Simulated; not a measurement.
# NaF: the best doping with electrons

Villiaumite (NaF), cubic, space group Fm3̄m (No. 225); a = 4.640 Å, at 600 K. The bands were computed in Quantum ESPRESSO with LDA on 20 × 20 × 20 k-points. Transport follows from them with one relaxation time τ for all states and with bands that stay as they are when carriers are added.

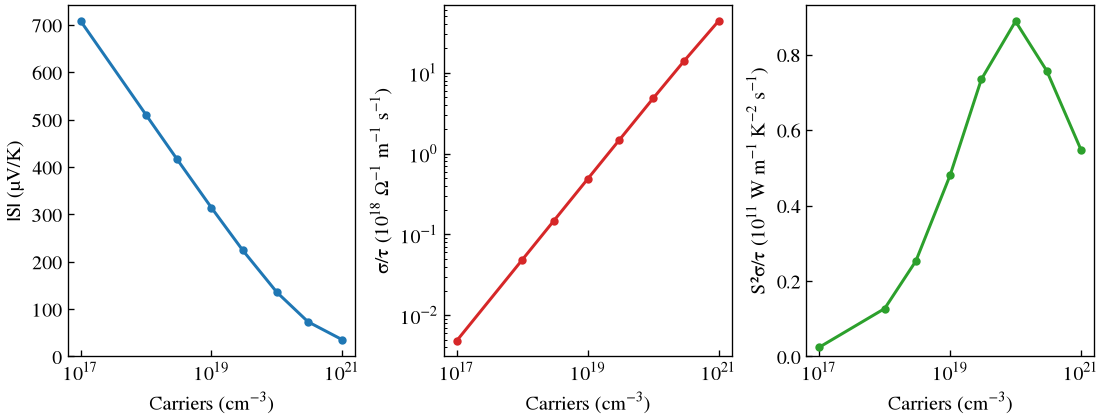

|S| falls with doping while the conductivity rises, so their combination S²σ has a best doping. Of the dopings shown, 10²⁰ cm⁻³ gives the largest S²σ/τ, 8.88 × 10¹⁰ W m⁻¹ K⁻² s⁻¹, with |S| = 136 µV/K. To turn this into a power factor one needs τ, which these bands don't give: with τ = 10 fs it would be 8.9 µW cm⁻¹ K⁻². A crystal with so wide a gap can hardly be doped like this; the curves show what its bands alone would give.

Measured cost of this study's runs, whether or not they are used above (Quantum ESPRESSO's pw.x, LDA, NaF, 2 atoms, cutoff 88 Ry), all on 4 MPI ranks of Arm Neoverse V1, shared host:

| run | k-mesh | dense mesh | wall time |
| --- | --- | --- | --- |
| SCF | 8×8×8 | – | 3.7 s |
| states at fixed density | 20×20×20 | 20×20×20 | 18 s |
| bands at fixed density | – | – | 8.9 s |

Each time is that of one step. Some steps read the files of earlier runs, which need not all be listed here.

[This study's Quantum ESPRESSO runs used version 7.5.]
